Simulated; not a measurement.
## Single-point calculation of HBr

System: HBr.
Method: RKS revPBE-D4/def2-TZVPPD.

The geometry comes from this level: PBE0-D4/def2-TZVP.

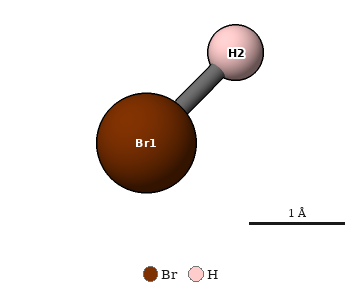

Figure 1. The structure (ball-and-stick view, seen at an oblique angle; atoms are numbered from 1 in the order of the input).

**Input**
```yaml
crystal:
  periodic: [false, false, false]
  atoms:
    - {symbol: Br, position_ang: [0.815906, 1.248909, -4.036214]}
    - {symbol: H, position_ang: [0.549223, 0.835174, -2.703729]}
basis:
  gaussian: {orbitals: "def2-TZVPPD.json"}
hamiltonian: {xc: {name: revPBE}, dispersion: d4}
```

Hardware: 4 threads of AMD EPYC, 15 GiB of memory available, shared host.

Launch command:
```bash
dft run in.yaml --threads 4 --pin off --events-out ev --progress --plain --max-ram 9574MiB
```

**What the program printed**
```
Functional definition: revPBE
  name "revPBE"
  cite "Zhang & Yang, Phys. Rev. Lett. 80, 890 (1998) doi:10.1103/PhysRevLett.80.890"
  cite "Perdew, Burke & Ernzerhof, Phys. Rev. Lett. 77, 3865 (1996) doi:10.1103/PhysRevLett.77.3865"
  parameter kappa = 1.245
  parameter beta = 0.06672455060314922
  exchange = pbe_x(kappa = kappa, mu = beta*pi^2/3)
  correlation = pbe_c(beta = beta)
479 factors; their error is unknown
mean field evaluation 1: about -70056.6133 eV, gradient 9.8e0 eV
mean field evaluation 2: about -70056.6878 eV, gradient 6.4e0 eV
mean field evaluation 4: about -70056.8011 eV, gradient 2.6e-1 eV
mean field evaluation 8: about -70056.7957 eV, gradient 1.7e-1 eV
mean field -70056.79571888 eV, -2574.5397564672 hartree, gradient 3.8e-5 eV, S^2 0.000000; 0 other end points of the search recorded, 0 dependent functions left out
reference -70056.79577589 eV, -2574.5397585624 hartree; 18, 18 occupied and 56, 56 virtual orbitals, 479 factors
Total energy: -70056.82091832 eV, -2574.5406825297 hartree
```

**Summary**

```csv
quantity,value
outcome,converged
total energy,−70056.8209 eV
mean-field energy,−70056.7958 eV
dispersion energy,−0.0251 eV
SCF solution under orbital rotations,stable
peak memory,0.47 GiB
```

Run time: the revPBE-D4/def2-TZVPPD run behind this (2 atoms in its input) took 0.2 s of wall time on 4 threads of AMD EPYC 9R45. The machine was shared, so the time is rough. The program was a development build.
